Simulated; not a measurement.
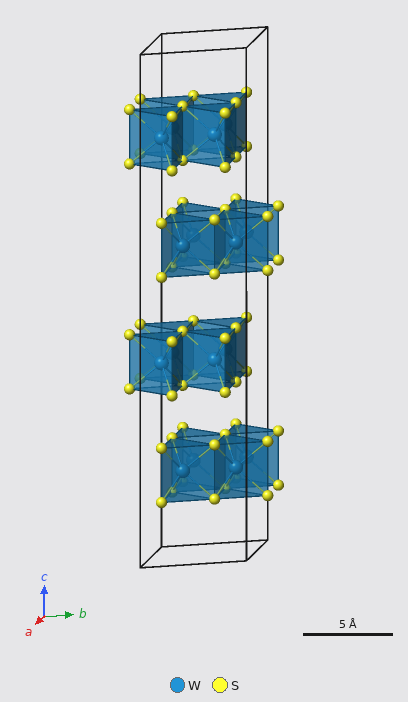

The structure as given in the input (polyhedral view of the 2 × 2 repeat of the cell, with the vacuum cut short, seen slightly off an axis; polyhedra are completed across the faces of the cell).

**Geometry relaxation, with input and output: WS2 (part 1 of 3)**

System: WS2 (P-3m1, 12 atoms in the cell).
Method: DFT PBEsol, scalar-relativistic, plane waves, PAW, PAW set soft_1, no spin polarisation.

The structure derives from a Materials Project entry.

**The program's output**
```
Warning: [file] the record states the generating functional pbe (its physics header spells it `PBE`), which answers neither for hamiltonian.xc's functional nor for the pbesol family's — results may be inconsistent (PPs are generated against a specific XC)
Warning: [file] the record states the generating functional pbe (its physics header spells it `PBE`), which answers neither for hamiltonian.xc's functional nor for the pbesol family's — results may be inconsistent (PPs are generated against a specific XC)
Engine: dft, aarch64-unknown-linux-gnu
Pseudopotentials: kind: paw
Pseudopotential: W, paw, valence charge 14, recommended cutoff 420 eV (normal), [file]
Pseudopotential: S, paw, valence charge 6, recommended cutoff 420 eV (normal), [file]
Functional definition: PBEsol
  exchange = pbesol_x
  correlation = pbesol_c
Crystal: 12 atoms, lattice volume = 308.702 Å³
Basis set: ecut = 420 eV, 6081 PW (Γ), exchange–correlation on 48×48×480 points (8 copies of the dense FFT grid, shifted against one another)
Bands: 64, of which v1, the nominal top of the filled ones, is band 52 counted from 1 (51 counted from 0)
Symmetry: 12 space group operations
Space group: P-3m1 (ITA 164), of the structure as read, at distance tolerance 6.8e-5 Å
k-points: 19 of 144
Non-local potential: W, projectors of the file, l = 0: 3, l = 1: 2, l = 2: 2, l = 3: 1
Non-local potential: S, projectors of the file, l = 0: 2, l = 1: 2, l = 2: 1
PAW form: soft (Blöchl's): semilocal exchange-correlation on the pseudo side does not see the compensation charge
PAW frozen core: W, regenerated for the run's functional, and the local potential with it (the file was generated under x = pbe(κ = 0.804, μ = 0.2195149727645171), c = pbe(β = 0.06672455060314922))
PAW frozen core: S, regenerated for the run's functional, and the local potential with it (the file was generated under x = pbe(κ = 0.804, μ = 0.2195149727645171), c = pbe(β = 0.06672455060314922))
PAW one-centre angular grid: W, 590 points (default); XC on 64 Gauss nodes
PAW one-centre angular grid: S, 110 points (default); XC on 64 Gauss nodes
Initial density: superposition of atomic densities (neutral atoms: chi_scale 0, normalization atom)
Initial wavefunctions: pseudopotential atomic-orbital guess
Functional: x = pbesol(κ = 0.804, μ = 0.12345679012345678), c = pbesol(β = 0.046)
SCF iter   1: F=—  HF=-48121.948682 eV  |F-HF|=—  |Δ(HF+E_count)|=         —  Δρ=3.80e-2  dr2=4.93e0  ethr=3.10e-3  ⟨swp⟩=8.5  Hψ=6140  notcnv=0
preconditioner: auto → Resta (q_TF=auto, 2.276 Å⁻¹)  ε∞=5.3  [insulator: Δε(μ)=1.195 eV  Ē_g=8.646 eV  σ=0.020 eV  W_gap=1.00  n_scr=24 (ndim 8)  ℏωp=17.9 eV  f_vac=0.269  D(μ)=0.00/eV (n_scr^D=0)  ε∞_Penn≈5.3  vacuum switching on, ρ_ref=5.4e-3 e/Å³]
SCF iter   2: F=—  HF=-48120.648937 eV  |F-HF|=—  |Δ(HF+E_count)|=    1.30e0  Δρ=1.76e-2  dr2=1.39e0  ethr=3.10e-3  ⟨swp⟩=2.1  Hψ=2054  notcnv=0  defer=101
SCF iter   3: F=—  HF=-48120.340013 eV  |F-HF|=—  |Δ(HF+E_count)|=   3.09e-1  Δρ=8.12e-3  dr2=2.80e-1  ethr=1.34e-3  ⟨swp⟩=2.6  Hψ=1829  notcnv=0  defer=101
SCF iter   4: F=—  HF=-48120.288707 eV  |F-HF|=—  |Δ(HF+E_count)|=   5.13e-2  Δρ=2.05e-3  dr2=1.92e-2  ethr=2.69e-4  ⟨swp⟩=3.2  Hψ=2254  notcnv=0  defer=101
SCF iter   5: F=—  HF=-48120.291287 eV  |F-HF|=—  |Δ(HF+E_count)|=   2.58e-3  Δρ=4.73e-4  dr2=1.35e-3  ethr=1.84e-5  ⟨swp⟩=2.4  Hψ=2151  notcnv=0  defer=101
SCF iter   6: F=—  HF=-48120.292293 eV  |F-HF|=—  |Δ(HF+E_count)|=   1.01e-3  Δρ=2.55e-4  dr2=1.36e-3  ethr=1.30e-6  ⟨swp⟩=2.5  Hψ=2064  notcnv=0  defer=101
SCF iter   7: F=—  HF=-48120.292243 eV  |F-HF|=—  |Δ(HF+E_count)|=   4.94e-5  Δρ=8.91e-5  dr2=6.60e-5  ethr=1.30e-6  ⟨swp⟩=2.0  Hψ=1495  notcnv=0  defer=101
SCF iter   8: F=—  HF=-48120.292125 eV  |F-HF|=—  |Δ(HF+E_count)|=   1.19e-4  Δρ=2.88e-5  dr2=6.33e-6  ethr=6.35e-8  ⟨swp⟩=2.2  Hψ=1740  notcnv=0  defer=101
SCF iter   9: F=—  HF=-48120.292128 eV  |F-HF|=—  |Δ(HF+E_count)|=   3.26e-6  Δρ=2.79e-5  dr2=7.11e-6  ethr=6.09e-9  ⟨swp⟩=2.5  Hψ=2236  notcnv=0  defer=101
SCF iter  10: F=—  HF=-48120.292127 eV  |F-HF|=—  |Δ(HF+E_count)|=   9.40e-7  Δρ=4.24e-6  dr2=1.77e-7  ethr=6.09e-9  ⟨swp⟩=2.0  Hψ=1583  notcnv=0  defer=101
SCF iter  11: F=-48120.292127 eV  HF=-48120.292127 eV  |F-HF|=3.14e-9  |Δ(HF+E_count)|=   6.90e-8  Δρ=1.25e-6  dr2=1.07e-8  ethr=9.62e-11  ⟨swp⟩=20.7  Hψ=11004  notcnv=0
SCF 1 converged in 11 iterations: F = -48120.292127 eV  dr2 = 1.07e-8
  greatest PAW one-centre occupation: 0.999 electrons in one spin orbital (limit 2), on the W atom at site 3 (counted from 0), in its partial waves of l = 0
relax step   1: F+E_penalty+E_count = -48120.29212710 eV  Δ(F+E_penalty+E_count) = +0.000e0 eV  max|allowed force component| = 2.625e-1 eV/Å  Δτ_max = 0.0000 Å  P = -2.183 GPa  Ω = 308.702 Å³  (11 SCF iters, dr2 threshold 1.00e-7 eV, accepted)
Crystal: 12 atoms, lattice volume = 288.228 Å³
Basis set: ecut = 420 eV, 5601 PW (Γ), exchange–correlation on 48×48×480 points (8 copies of the dense FFT grid, shifted against one another)
Initial density: handed on by an earlier stage of this run
Initial wavefunctions: those handed on with the density
iter 1 solved again at ethr=1.79e-4 eV; its pass at ethr=3.10e-3 eV (dr2=1.86e-1 eV) is discarded
SCF iter   1: F=—  HF=-48120.235548 eV  |F-HF|=—  |Δ(HF+E_count)|=         —  Δρ=5.70e-3  dr2=1.95e-1  ethr=1.79e-4  ⟨swp⟩=2.9  Hψ=7039  notcnv=0
preconditioner: auto → Resta (q_TF=auto, 2.302 Å⁻¹)  ε∞=5.7  [insulator: Δε(μ)=1.330 eV  Ē_g=8.564 eV  σ=0.020 eV  W_gap=1.00  n_scr=24 (ndim 8)  ℏωp=18.6 eV  f_vac=0.272  D(μ)=0.00/eV (n_scr^D=0)  ε∞_Penn≈5.7  vacuum switching on, ρ_ref=5.3e-3 e/Å³]
SCF iter   2: F=—  HF=-48120.202098 eV  |F-HF|=—  |Δ(HF+E_count)|=   3.34e-2  Δρ=3.18e-3  dr2=3.17e-2  ethr=1.79e-4  ⟨swp⟩=3.3  Hψ=1940  notcnv=0  defer=5
SCF iter   3: F=—  HF=-48120.196784 eV  |F-HF|=—  |Δ(HF+E_count)|=   5.31e-3  Δρ=1.13e-3  dr2=7.99e-3  ethr=3.05e-5  ⟨swp⟩=3.4  Hψ=2296  notcnv=0  defer=16
SCF iter   4: F=—  HF=-48120.195887 eV  |F-HF|=—  |Δ(HF+E_count)|=   8.97e-4  Δρ=3.94e-4  dr2=6.54e-4  ethr=7.68e-6  ⟨swp⟩=2.4  Hψ=1661  notcnv=0  defer=11
SCF iter   5: F=—  HF=-48120.195897 eV  |F-HF|=—  |Δ(HF+E_count)|=   9.96e-6  Δρ=1.91e-4  dr2=6.57e-4  ethr=6.29e-7  ⟨swp⟩=2.9  Hψ=2088  notcnv=0  defer=3
SCF iter   6: F=—  HF=-48120.195852 eV  |F-HF|=—  |Δ(HF+E_count)|=   4.56e-5  Δρ=6.83e-5  dr2=5.26e-5  ethr=6.29e-7  ⟨swp⟩=1.9  Hψ=1444  notcnv=0  defer=1
SCF iter   7: F=—  HF=-48120.195868 eV  |F-HF|=—  |Δ(HF+E_count)|=   1.61e-5  Δρ=6.04e-5  dr2=4.87e-5  ethr=5.06e-8  ⟨swp⟩=2.7  Hψ=2006  notcnv=0  defer=1
SCF iter   8: F=—  HF=-48120.195862 eV  |F-HF|=—  |Δ(HF+E_count)|=   6.17e-6  Δρ=2.96e-5  dr2=1.08e-5  ethr=4.68e-8  ⟨swp⟩=1.6  Hψ=1280  notcnv=0  defer=1
SCF iter   9: F=-48120.195860 eV  HF=-48120.195860 eV  |F-HF|=7.02e-7  |Δ(HF+E_count)|=   1.36e-6  Δρ=7.42e-6  dr2=7.90e-7  ethr=1.15e-9  ⟨swp⟩=16.6  Hψ=12500  notcnv=0
SCF 2 converged in 9 iterations: F = -48120.195860 eV  dr2 = 7.90e-7
  greatest PAW one-centre occupation: 0.999 electrons in one spin orbital (limit 2), on the W atom at site 2 (counted from 0), in its partial waves of l = 0
relax step   2: F+E_penalty+E_count = -48120.19585972 eV  Δ(F+E_penalty+E_count) = +9.627e-2 eV  max|allowed force component| = 2.616e-1 eV/Å  Δτ_max = 0.1077 Å  P = +2.040 GPa  Ω = 288.228 Å³  energy of the carried Pulay correction = +4.596e-3 eV  (9 SCF iters, dr2 threshold 1.20e-6 eV, rejected (line search))
Crystal: 12 atoms, lattice volume = 299.976 Å³
Basis set: ecut = 420 eV, 5769 PW (Γ), exchange–correlation on 48×48×480 points (8 copies of the dense FFT grid, shifted against one another)
iter 1 solved again at ethr=5.37e-5 eV; its pass at ethr=3.10e-3 eV (dr2=5.58e-2 eV) is discarded
SCF iter   1: F=—  HF=-48120.368875 eV  |F-HF|=—  |Δ(HF+E_count)|=         —  Δρ=2.90e-3  dr2=6.24e-2  ethr=5.37e-5  ⟨swp⟩=3.4  Hψ=6732  notcnv=0
preconditioner: auto → Resta (q_TF=auto, 2.287 Å⁻¹)  ε∞=5.6  [insulator: Δε(μ)=1.309 eV  Ē_g=8.459 eV  σ=0.020 eV  W_gap=1.00  n_scr=24 (ndim 8)  ℏωp=18.2 eV  f_vac=0.278  D(μ)=0.00/eV (n_scr^D=0)  ε∞_Penn≈5.6  vacuum switching on, ρ_ref=5.2e-3 e/Å³]
SCF iter   2: F=—  HF=-48120.357888 eV  |F-HF|=—  |Δ(HF+E_count)|=   1.10e-2  Δρ=1.68e-3  dr2=1.10e-2  ethr=5.37e-5  ⟨swp⟩=3.3  Hψ=1974  notcnv=0  defer=4
SCF iter   3: F=—  HF=-48120.356042 eV  |F-HF|=—  |Δ(HF+E_count)|=   1.85e-3  Δρ=5.94e-4  dr2=2.75e-3  ethr=1.05e-5  ⟨swp⟩=2.1  Hψ=1999  notcnv=0
SCF iter   4: F=—  HF=-48120.355713 eV  |F-HF|=—  |Δ(HF+E_count)|=   3.29e-4  Δρ=2.31e-4  dr2=2.29e-4  ethr=2.64e-6  ⟨swp⟩=2.0  Hψ=1549  notcnv=0
SCF iter   5: F=—  HF=-48120.355733 eV  |F-HF|=—  |Δ(HF+E_count)|=   1.99e-5  Δρ=8.44e-5  dr2=1.52e-4  ethr=2.20e-7  ⟨swp⟩=2.1  Hψ=1882  notcnv=0
SCF iter   6: F=—  HF=-48120.355707 eV  |F-HF|=—  |Δ(HF+E_count)|=   2.60e-5  Δρ=4.28e-5  dr2=2.07e-5  ethr=1.46e-7  ⟨swp⟩=2.0  Hψ=1425  notcnv=0
SCF iter   7: F=—  HF=-48120.355726 eV  |F-HF|=—  |Δ(HF+E_count)|=   1.87e-5  Δρ=3.69e-5  dr2=1.52e-5  ethr=1.99e-8  ⟨swp⟩=3.4  Hψ=2407  notcnv=0
SCF iter   8: F=—  HF=-48120.355723 eV  |F-HF|=—  |Δ(HF+E_count)|=   2.54e-6  Δρ=1.72e-5  dr2=3.27e-6  ethr=1.46e-8  ⟨swp⟩=1.5  Hψ=1410  notcnv=0
SCF iter   9: F=—  HF=-48120.355598 eV  |F-HF|=—  |Δ(HF+E_count)|=   1.25e-4  Δρ=3.58e-6  dr2=2.36e-7  ethr=3.14e-9  ⟨swp⟩=2.0  Hψ=1675  notcnv=0
SCF iter  10: F=—  HF=-48120.355598 eV  |F-HF|=—  |Δ(HF+E_count)|=   1.93e-8  Δρ=1.31e-6  dr2=8.59e-9  ethr=2.27e-10  ⟨swp⟩=2.1  Hψ=1857  notcnv=0
SCF iter  11: F=—  HF=-48120.355598 eV  |F-HF|=—  |Δ(HF+E_count)|=  8.00e-10  Δρ=4.64e-7  dr2=2.18e-9  ethr=8.26e-12  ⟨swp⟩=2.7  Hψ=2225  notcnv=0
SCF iter  12: F=—  HF=-48120.355598 eV  |F-HF|=—  |Δ(HF+E_count)|=  2.11e-10  Δρ=3.29e-7  dr2=1.04e-9  ethr=2.09e-12  ⟨swp⟩=2.0  Hψ=1598  notcnv=0
SCF iter  13: F=—  HF=-48120.355598 eV  |F-HF|=—  |Δ(HF+E_count)|=  2.18e-11  Δρ=1.43e-7  dr2=2.08e-10  ethr=1.00e-12  ⟨swp⟩=2.1  Hψ=1704  notcnv=0
SCF iter  14: F=-48120.355598 eV  HF=-48120.355598 eV  |F-HF|=0.00e0  |Δ(HF+E_count)|=  5.82e-11  Δρ=4.78e-8  dr2=1.40e-11  ethr=1.00e-12  ⟨swp⟩=9.6  Hψ=7113  notcnv=0
SCF 3 converged in 14 iterations: F = -48120.355598 eV  dr2 = 1.40e-11
relax step   3: F+E_penalty+E_count = -48120.35559772 eV  Δ(F+E_penalty+E_count) = -6.347e-2 eV  max|allowed force component| = 9.741e-2 eV/Å  Δτ_max = 0.0585 Å  P = -0.409 GPa  Ω = 299.976 Å³  energy of the carried Pulay correction = +1.921e-3 eV  (14 SCF iters, accepted)
Crystal: 12 atoms, lattice volume = 297.504 Å³
Basis set: ecut = 420 eV, 5755 PW (Γ), exchange–correlation on 48×48×480 points (8 copies of the dense FFT grid, shifted against one another)
iter 1 solved again at ethr=1.71e-6 eV; its pass at ethr=3.10e-3 eV (dr2=1.78e-3 eV) is discarded
SCF iter   1: F=—  HF=-48120.358870 eV  |F-HF|=—  |Δ(HF+E_count)|=         —  Δρ=9.12e-4  dr2=1.99e-3  ethr=1.71e-6  ⟨swp⟩=3.5  Hψ=6684  notcnv=0
preconditioner: auto → Resta (q_TF=auto, 2.290 Å⁻¹)  ε∞=5.6  [insulator: Δε(μ)=1.260 eV  Ē_g=8.475 eV  σ=0.020 eV  W_gap=1.00  n_scr=24 (ndim 8)  ℏωp=18.3 eV  f_vac=0.275  D(μ)=0.00/eV (n_scr^D=0)  ε∞_Penn≈5.6  vacuum switching on, ρ_ref=5.2e-3 e/Å³]
SCF iter   2: F=—  HF=-48120.358511 eV  |F-HF|=—  |Δ(HF+E_count)|=   3.59e-4  Δρ=4.64e-4  dr2=4.72e-4  ethr=1.71e-6  ⟨swp⟩=2.1  Hψ=1494  notcnv=0
SCF iter   3: F=—  HF=-48120.358350 eV  |F-HF|=—  |Δ(HF+E_count)|=   1.61e-4  Δρ=1.63e-4  dr2=1.93e-4  ethr=4.53e-7  ⟨swp⟩=2.9  Hψ=2388  notcnv=0
SCF iter   4: F=—  HF=-48120.358337 eV  |F-HF|=—  |Δ(HF+E_count)|=   1.35e-5  Δρ=3.90e-5  dr2=6.90e-6  ethr=1.86e-7  ⟨swp⟩=2.0  Hψ=1436  notcnv=0
SCF iter   5: F=—  HF=-48120.358340 eV  |F-HF|=—  |Δ(HF+E_count)|=   2.72e-6  Δρ=1.02e-5  dr2=8.03e-7  ethr=7.64e-10  ⟨swp⟩=15.1  Hψ=12413  notcnv=0
SCF iter   6: F=-48120.358340 eV  HF=-48120.358340 eV  |F-HF|=5.69e-7  |Δ(HF+E_count)|=   4.22e-7  Δρ=8.86e-6  dr2=6.74e-7  ethr=7.64e-10  ⟨swp⟩=12.8  Hψ=10472  notcnv=0
SCF 4 converged in 6 iterations: F = -48120.358340 eV  dr2 = 6.74e-7
relax step   4: F+E_penalty+E_count = -48120.35833950 eV  Δ(F+E_penalty+E_count) = -2.742e-3 eV  max|allowed force component| = 7.827e-3 eV/Å  Δτ_max = 0.0170 Å  P = +0.015 GPa  Ω = 297.504 Å³  energy of the carried Pulay correction = +2.475e-3 eV  (6 SCF iters, dr2 threshold 7.95e-7 eV, accepted)
Crystal: 12 atoms, lattice volume = 297.010 Å³
iter 1 solved again at ethr=2.45e-7 eV; its pass at ethr=3.10e-3 eV (dr2=2.55e-4 eV) is discarded
SCF iter   1: F=—  HF=-48120.358668 eV  |F-HF|=—  |Δ(HF+E_count)|=         —  Δρ=3.22e-4  dr2=2.50e-4  ethr=2.45e-7  ⟨swp⟩=3.7  Hψ=6090  notcnv=0
preconditioner: auto → Resta (q_TF=auto, 2.291 Å⁻¹)  ε∞=5.7  [insulator: Δε(μ)=1.250 eV  Ē_g=8.474 eV  σ=0.020 eV  W_gap=1.00  n_scr=24 (ndim 8)  ℏωp=18.3 eV  f_vac=0.275  D(μ)=0.00/eV (n_scr^D=0)  ε∞_Penn≈5.7  vacuum switching on, ρ_ref=5.2e-3 e/Å³]
SCF iter   2: F=—  HF=-48120.358642 eV  |F-HF|=—  |Δ(HF+E_count)|=   2.65e-5  Δρ=1.56e-4  dr2=4.86e-5  ethr=2.41e-7  ⟨swp⟩=2.3  Hψ=1610  notcnv=0
SCF iter   3: F=—  HF=-48120.358672 eV  |F-HF|=—  |Δ(HF+E_count)|=   3.06e-5  Δρ=7.46e-5  dr2=1.08e-5  ethr=4.67e-8  ⟨swp⟩=2.7  Hψ=2076  notcnv=0
SCF iter   4: F=—  HF=-48120.358661 eV  |F-HF|=—  |Δ(HF+E_count)|=   1.17e-5  Δρ=8.50e-6  dr2=6.51e-7  ethr=1.04e-8  ⟨swp⟩=2.7  Hψ=1936  notcnv=0
SCF iter   5: F=—  HF=-48120.358539 eV  |F-HF|=—  |Δ(HF+E_count)|=   1.22e-4  Δρ=5.97e-6  dr2=4.11e-7  ethr=6.26e-10  ⟨swp⟩=2.4  Hψ=2050  notcnv=0
SCF iter   6: F=—  HF=-48120.358539 eV  |F-HF|=—  |Δ(HF+E_count)|=   3.02e-8  Δρ=2.06e-6  dr2=2.85e-8  ethr=3.95e-10  ⟨swp⟩=2.0  Hψ=1595  notcnv=0
SCF iter   7: F=-48120.358539 eV  HF=-48120.358539 eV  |F-HF|=2.91e-11  |Δ(HF+E_count)|=   1.15e-8  Δρ=4.89e-7  dr2=1.47e-9  ethr=3.68e-12  ⟨swp⟩=10.0  Hψ=9417  notcnv=0
SCF 5 converged in 7 iterations: F = -48120.358539 eV  dr2 = 1.47e-9
```

The PBEsol cell relaxation behind this (12 atoms in its input) took 67 s (wall time) on 4 threads of Arm Neoverse V1, with a peak memory of 0.93 GiB. Command: `dft run input.yaml --threads 4 --pin off --max-ram 8192MiB --backend cpu --events-out ev --progress --plain --runs-dir out`. The host was shared, so the time is rough. The program was a development build.
